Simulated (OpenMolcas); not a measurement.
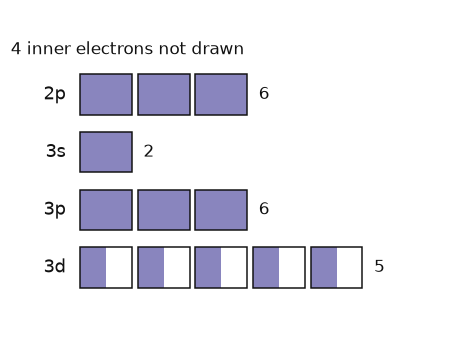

*The outer shells of the leading configuration of the lowest level: a box for each of the 2l + 1 orbitals, shaded by the share of the shell that is filled, with the electron count at the right.*

## Multiconfigurational calculation: Fe³⁺ (part 1 of 2)

Fe³⁺, among 4 point charges of −3 e at 2.02 Å, tetrahedron (Td), whose field is part of the energies. Computed at this level: state-averaged CASSCF, active space 5 electrons in the shell 3d, basis ANO-RCC-VDZP, DKH2 scalar Hamiltonian, spin-orbit coupling by RASSI with atomic mean-field integrals (OpenMolcas).

**Input file**
```
&GATEWAY
Coord
1

Fe 0.0 0.0 0.0
Basis=ANO-RCC-VDZP
Group=NoSym
NoMove
AngMom=0.0 0.0 0.0
AMFI
XField
4 Angstrom 0
1.166248 1.166248 1.166248 -3.000000
1.166248 -1.166248 -1.166248 -3.000000
-1.166248 1.166248 -1.166248 -3.000000
-1.166248 -1.166248 1.166248 -3.000000
&SEWARD
&RASSCF
FileOrb=start.orb
Symmetry=1
Spin=6
nActEl=5 0 0
Inactive=9
Ras2=5
CIRoot=1 1 1
SDav=1
CIMx=300
Iter=120 100
PrWF=0.3
OrbListing=Nothing
MaxOrb=0
>>> COPY $Project.JobIph JOB001
&RASSCF
FileOrb=start.orb
Symmetry=1
Spin=4
nActEl=5 0 0
Inactive=9
Ras2=5
CIRoot=24 24 1
SDav=24
CIMx=300
Iter=120 100
PrWF=0.3
OrbListing=Nothing
MaxOrb=0
>>> COPY $Project.JobIph JOB002
&RASSCF
FileOrb=start.orb
Symmetry=1
Spin=2
nActEl=5 0 0
Inactive=9
Ras2=5
CIRoot=75 75 1
SDav=75
CIMx=300
Iter=120 100
PrWF=0.3
OrbListing=Nothing
MaxOrb=0
>>> COPY $Project.JobIph JOB003
&RASSI
NrOfJobIphs=3 1 24 75
1
1 2 3 4 5 6 7 8 9 10 11 12 13 14 15 16 17 18 19 20 21 22 23 24
1 2 3 4 5 6 7 8 9 10 11 12 13 14 15 16 17 18 19 20 21 22 23 24 25 26 27
28 29 30 31 32 33 34 35 36 37 38 39 40 41 42 43 44 45 46 47 48 49 50 51
52 53 54 55 56 57 58 59 60 61 62 63 64 65 66 67 68 69 70 71 72 73 74 75
IphNames
JOB001
JOB002
JOB003
EJob
SpinOrbit
DIPRint=1.0
SOCoupling=1000.0
Subsets=2
Property=9
'ANGMOM' 1 'ANGMOM' 2 'ANGMOM' 3 'MLTPL  1' 1 'MLTPL  1' 2 'MLTPL  1' 3
'AMFI' 1 'AMFI' 2 'AMFI' 3
SOProperty=3
'ANGMOM' 1 'ANGMOM' 2 'ANGMOM' 3
```

The file start.orb holds starting orbitals from an earlier step. A driver script formed the levels outside the program, from RASSI's spin-orbit matrix and the active-space energies, averaged over the components of each term or state.

Hardware: 1 thread of Arm Neoverse V2, 24 GiB of memory available, shared host.

Command:
```bash
OMP_NUM_THREADS=1 MOLCAS_MEM=1689 MOLCAS_PROJECT=a pymolcas a.inp > a.log  # once for each step of the input, in one work folder
```

**Output (extracts)**
```
--- SEWARD ---
Basis set label: FE.ANO-RCC...5S4P2D1F.

      Electronic valence basis set:
      ------------------
      Associated Effective Charge  26.000000 au
      Associated Actual Charge     26.000000 au
      Nuclear Model: Point charge

      Shell  nPrim  nBasis  Cartesian Spherical Contaminant
         s      21       5        X
         p      15       4        X
         d      10       2                 X
         f       6       1                 X
                  Relativistic Douglas-Kroll-Hess integrals:
                    - DKH order of Hamiltonian: 2
                    - DKH order of Properties : 0
                  Atomic mean-field integrals
--- RASSCF ---
Wave function specifications:
      -----------------------------

      Number of closed shell electrons          18
      Number of electrons in active shells       5
      Max number of holes in RAS1 space          0
      Max nr of electrons in RAS3 space          0
      Number of inactive orbitals                9
      Number of active orbitals                  5
      Number of secondary orbitals              20
      Spin quantum number                      2.5
      State symmetry                             1
Orbital specifications:
      -----------------------

      Symmetry species                           1
                                                 a
      Frozen orbitals                            0
      Inactive orbitals                          9
      Active orbitals                            5
      RAS1 orbitals                              0
      RAS2 orbitals                              5
      RAS3 orbitals                              0
      Secondary orbitals                        20
      Deleted orbitals                           0
      Number of basis functions                 34
      Number of CSFs                             1
      Number of root(s) required                 1
      Iter CI   SX   CI       RASSCF       Energy    max ROT     max BLB   max BLB  Level Ln srch  Step   QN
          iter iter root      energy       change     param      element    value   shift minimum  type update
 Nr of preliminary CI iterations:   1
      Total energies have been shifted. Add                -1000.00 au
        1   1    7    1  -278.62982421    0.00E+00  -1.76E-01*   7  20 1 -3.81E-01*  0.12   0.00    SX    NO
        2   1    7    1  -278.88634969   -2.57E-01* -4.25E-02    9  22 1  2.60E-01*  0.48   0.00    SX    NO
        3   1    7    1  -278.91291749   -2.66E-02*  1.97E-02    7  20 1 -5.27E-02*  0.35   0.00    SX    NO
        4   1    7    1  -278.91549900   -2.58E-03* -6.68E-03    9  22 1  2.88E-02*  0.39   0.00    SX    NO
        5   1    6    1  -278.91591686   -4.18E-04*  2.08E-03    7  20 1 -9.74E-03*  0.37   0.73    QN   YES
        6   1    5    1  -278.91598926   -7.24E-05*  1.03E-04    9  10 1  3.03E-04*  0.38   1.01    QN   YES
        7   1    5    1  -278.91598957   -3.10E-07*  4.97E-05    8  13 1  1.26E-04*  0.38   1.48    LS   YES
        8   1    5    1  -278.91598960   -3.65E-08*  1.91E-05   13  26 1 -4.35E-05   0.38   1.00    QN   YES
        9   1    4    1  -278.91598961   -6.74E-09   6.38E-06    7  11 1  1.30E-05   0.38   1.24    QN   YES
      Convergence after  9 iterations
       10   1    4    1  -278.91598961   -4.78E-10   6.38E-06    7  20 1 -2.54E-06   0.38   1.24    QN   YES
      Natural orbitals and occupation numbers for root  1
      sym 1:   1.000000   1.000000   1.000000   1.000000   1.000000
::    RASSCF root number  1 Total energy:  -1278.91598961
--- RASSCF ---
Wave function specifications:
      -----------------------------

      Number of closed shell electrons          18
      Number of electrons in active shells       5
      Max number of holes in RAS1 space          0
      Max nr of electrons in RAS3 space          0
      Number of inactive orbitals                9
      Number of active orbitals                  5
      Number of secondary orbitals              20
      Spin quantum number                      1.5
      State symmetry                             1
Orbital specifications:
      -----------------------

      Symmetry species                           1
                                                 a
      Frozen orbitals                            0
      Inactive orbitals                          9
      Active orbitals                            5
      RAS1 orbitals                              0
      RAS2 orbitals                              5
      RAS3 orbitals                              0
      Secondary orbitals                        20
      Deleted orbitals                           0
      Number of basis functions                 34
      Number of CSFs                            24
      Number of root(s) required                24
      Iter CI   SX   CI       RASSCF       Energy    max ROT     max BLB   max BLB  Level Ln srch  Step   QN
          iter iter root      energy       change     param      element    value   shift minimum  type update
 Nr of preliminary CI iterations:   1
      Total energies have been shifted. Add                -1000.00 au
        1   1    6    0  -278.70005034    0.00E+00  -1.45E-02   14  27 1 -2.36E-02*  0.38   0.00    SX    NO
        2   1    6    0  -278.70152174   -1.47E-03*  2.49E-03    7  20 1 -2.12E-02*  0.35   0.00    SX    NO
        3   1    6    0  -278.70167082   -1.49E-04*  1.79E-03    7  20 1  3.66E-03*  0.36   0.00    SX    NO
        4   1    6    0  -278.70169093   -2.01E-05* -5.59E-04    7  20 1 -2.67E-03*  0.36   0.00    SX    NO
        5   1    5    0  -278.70169398   -3.05E-06*  1.88E-04    7  20 1  8.14E-04*  0.36   0.72    QN   YES
        6   1    4    0  -278.70169458   -5.91E-07*  1.48E-05    7  20 1 -3.55E-05   0.36   1.02    QN   YES
        7   1    4    0  -278.70169458   -2.97E-09   5.35E-06    7  20 1 -1.12E-05   0.36   1.31    QN   YES
      Convergence after  7 iterations
        8   1    4    0  -278.70169458   -2.04E-10   5.35E-06   14  27 1  4.15E-07   0.36   1.31    QN   YES
      Natural orbitals and occupation numbers for root  1
      sym 1:   0.657275   0.995619   1.122316   0.877402   1.347388
      Natural orbitals and occupation numbers for root  2
      sym 1:   0.655984   0.992836   1.351527   0.881578   1.118075
      Natural orbitals and occupation numbers for root  3
      sym 1:   0.991462   0.622385   1.383338   0.916928   1.085887
::    RASSCF root number  1 Total energy:  -1278.74867426
::    RASSCF root number  2 Total energy:  -1278.74867426
::    RASSCF root number  3 Total energy:  -1278.74867426
::    RASSCF root number  4 Total energy:  -1278.74689407
::    RASSCF root number  5 Total energy:  -1278.74689407
::    RASSCF root number  6 Total energy:  -1278.74689407
::    RASSCF root number  7 Total energy:  -1278.74689323
::    RASSCF root number  8 Total energy:  -1278.74665137
::    RASSCF root number  9 Total energy:  -1278.74665137
::    RASSCF root number 10 Total energy:  -1278.71876290
::    RASSCF root number 11 Total energy:  -1278.71876290
::    RASSCF root number 12 Total energy:  -1278.71876290
::    RASSCF root number 13 Total energy:  -1278.70621175
::    RASSCF root number 14 Total energy:  -1278.70621175
::    RASSCF root number 15 Total energy:  -1278.70621175
::    RASSCF root number 16 Total energy:  -1278.70576824
::    RASSCF root number 17 Total energy:  -1278.70576824
::    RASSCF root number 18 Total energy:  -1278.63400375
::    RASSCF root number 19 Total energy:  -1278.63228903
::    RASSCF root number 20 Total energy:  -1278.63228903
::    RASSCF root number 21 Total energy:  -1278.63228903
::    RASSCF root number 22 Total energy:  -1278.63214588
::    RASSCF root number 23 Total energy:  -1278.63214588
::    RASSCF root number 24 Total energy:  -1278.63214588
--- RASSCF ---
Wave function specifications:
      -----------------------------

      Number of closed shell electrons          18
      Number of electrons in active shells       5
      Max number of holes in RAS1 space          0
      Max nr of electrons in RAS3 space          0
      Number of inactive orbitals                9
      Number of active orbitals                  5
      Number of secondary orbitals              20
      Spin quantum number                      0.5
      State symmetry                             1
Orbital specifications:
      -----------------------

      Symmetry species                           1
                                                 a
      Frozen orbitals                            0
      Inactive orbitals                          9
      Active orbitals                            5
      RAS1 orbitals                              0
      RAS2 orbitals                              5
      RAS3 orbitals                              0
      Secondary orbitals                        20
      Deleted orbitals                           0
      Number of basis functions                 34
      Number of CSFs                            75
      Number of root(s) required                75
      Iter CI   SX   CI       RASSCF       Energy    max ROT     max BLB   max BLB  Level Ln srch  Step   QN
          iter iter root      energy       change     param      element    value   shift minimum  type update
 Nr of preliminary CI iterations:   1
      Total energies have been shifted. Add                -1000.00 au
        1   1    6    0  -278.57411085    0.00E+00  -8.31E-03   14  27 1 -1.35E-02*  0.36   0.00    SX    NO
        2   1    6    0  -278.57464536   -5.35E-04*  1.59E-03    7  20 1 -1.31E-02*  0.34   0.00    SX    NO
        3   1    6    0  -278.57470283   -5.75E-05* -1.09E-03    7  20 1  2.47E-03*  0.35   0.00    SX    NO
        4   1    6    0  -278.57471110   -8.27E-06* -3.67E-04    7  20 1 -1.75E-03*  0.34   0.00    SX    NO
        5   1    5    0  -278.57471244   -1.34E-06*  1.21E-04    7  20 1  5.67E-04*  0.34   0.71    QN   YES
        6   1    4    0  -278.57471272   -2.79E-07*  1.14E-05    7  20 1 -2.24E-05   0.34   1.01    QN   YES
        7   1    4    0  -278.57471272   -1.31E-09   4.52E-06    7  20 1 -7.21E-06   0.34   1.34    QN   YES
      Convergence after  7 iterations
        8   1    4    0  -278.57471272   -1.03E-10   4.52E-06    7  20 1  3.43E-07   0.34   1.34    QN   YES
      Natural orbitals and occupation numbers for root  1
      sym 1:   0.749363   1.243372   0.950846   0.748471   1.307948
      Natural orbitals and occupation numbers for root  2
      sym 1:   0.744837   1.307270   0.747186   0.954519   1.246188
      Natural orbitals and occupation numbers for root  3
      sym 1:   0.743485   0.745738   1.247527   0.956295   1.306956
::    RASSCF root number  1 Total energy:  -1278.67726714
::    RASSCF root number  2 Total energy:  -1278.67726714
::    RASSCF root number  3 Total energy:  -1278.67726714
::    RASSCF root number  4 Total energy:  -1278.67633526
::    RASSCF root number  5 Total energy:  -1278.67633526
::    RASSCF root number  6 Total energy:  -1278.67633526
::    RASSCF root number  7 Total energy:  -1278.67632050
::    RASSCF root number  8 Total energy:  -1278.67546596
::    RASSCF root number  9 Total energy:  -1278.67546596
::    RASSCF root number 10 Total energy:  -1278.67546596
::    RASSCF root number 11 Total energy:  -1278.67530865
::    RASSCF root number 12 Total energy:  -1278.67508192
::    RASSCF root number 13 Total energy:  -1278.67508192
::    RASSCF root number 14 Total energy:  -1278.64807387
::    RASSCF root number 15 Total energy:  -1278.64807387
::    RASSCF root number 16 Total energy:  -1278.64807387
::    RASSCF root number 17 Total energy:  -1278.64309242
::    RASSCF root number 18 Total energy:  -1278.64309242
::    RASSCF root number 19 Total energy:  -1278.63786594
::    RASSCF root number 20 Total energy:  -1278.63786594
::    RASSCF root number 21 Total energy:  -1278.63786594
::    RASSCF root number 22 Total energy:  -1278.63672357
::    RASSCF root number 23 Total energy:  -1278.63404069
::    RASSCF root number 24 Total energy:  -1278.63404069
::    RASSCF root number 25 Total energy:  -1278.63404069
::    RASSCF root number 26 Total energy:  -1278.62081933
::    RASSCF root number 27 Total energy:  -1278.62081933
::    RASSCF root number 28 Total energy:  -1278.62081933
::    RASSCF root number 29 Total energy:  -1278.61990912
::    RASSCF root number 30 Total energy:  -1278.61990912
```

(Continued in part 2.) Outcome of the run: converged.

The OpenMolcas run behind this took 22 s (wall time) on one thread of Arm Neoverse V2. The machine was shared, so the time is rough.
